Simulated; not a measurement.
## Single-point calculation, with input and output: InNH₃

System: InNH₃, multiplicity 2, SMILES [NH][InH2].
Method: UKS PBE-D4/def2-TZVPP.

The geometry is a minimum found at another level. The geometry comes from this level: PBE0-D4/def2-TZVP.

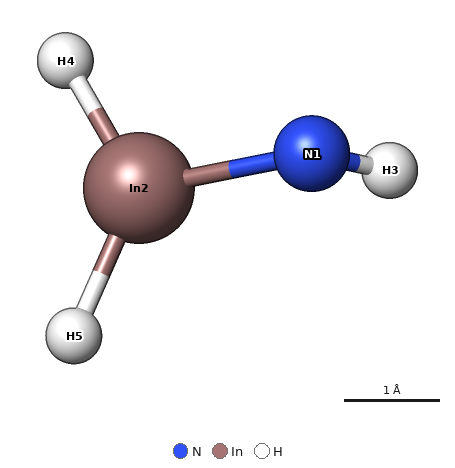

Fig. 1: The structure (ball-and-stick view, seen at a tilt; atoms are numbered from 1 in the order of the input). Sticks mark near contacts. Bond lengths as drawn: H–In 1.72 Å, H–N 1.02 Å and In–N 2.06 Å.

## Key numbers

```tsv
quantity	value
outcome	converged
total energy	−6708.8689 eV
mean-field energy	−6708.8082 eV
dispersion energy	−0.0607 eV
⟨S²⟩	0.755
SCF solution under orbital rotations	stable
hardware	2 threads of Arm Neoverse N1, 23 GiB of memory available, shared host
wall time	4.1 s (CPU time 7.9 s)
peak memory	0.18 GiB
```

## The input
```yaml
crystal:
  periodic: [false, false, false]
  atoms:
    - {symbol: N, position_ang: [0.840680, -1.142055, 0.364927]}
    - {symbol: In, position_ang: [-0.258347, 0.454885, -0.332869]}
    - {symbol: H, position_ang: [0.665440, -1.399588, 1.341172]}
    - {symbol: H, position_ang: [-1.729601, 0.084803, -1.138721]}
    - {symbol: H, position_ang: [0.481818, 2.001945, -0.234510]}
basis:
  gaussian: {orbitals: def2-TZVPP}
magnetization: {spin_polarized: true, initial_magnetization: 1}
hamiltonian: {xc: pbe, dispersion: d4}
```

Launch command:
```bash
dft run in.yaml --threads 2 --pin off --events-out ev --progress --plain --max-ram 4352MiB
```

## Log
```
Functional definition: PBE
  name "PBE"
  cite "Perdew, Burke & Ernzerhof, Phys. Rev. Lett. 77, 3865 (1996) doi:10.1103/PhysRevLett.77.3865"
  parent pbe
  parameter kappa = 0.804
  parameter beta = 0.06672455060314922
  exchange = pbe_x(kappa = kappa, mu = beta*pi^2/3)
  correlation = pbe_c(beta = beta)
720 factors; their error is unknown
mean field evaluation 1: about -6688.9988 eV, gradient 6.4e1 eV
mean field evaluation 2: about -6514.3687 eV, gradient 1.3e2 eV
mean field evaluation 4: about -6707.7116 eV, gradient 1.5e1 eV
mean field evaluation 8: about -6708.8129 eV, gradient 3.8e-1 eV
mean field evaluation 16: about -6708.8082 eV, gradient 2.7e-4 eV
mean field -6708.80819332 eV, -246.5441537111 hartree, gradient 4.0e-5 eV, S^2 0.755093; 3 other end points of the search recorded, 0 dependent functions left out
reference -6708.80824786 eV, -246.5441557154 hartree; 16, 15 occupied and 107, 108 virtual orbitals, 720 factors
Total energy: -6708.86894548 eV, -246.5463863116 hartree
```
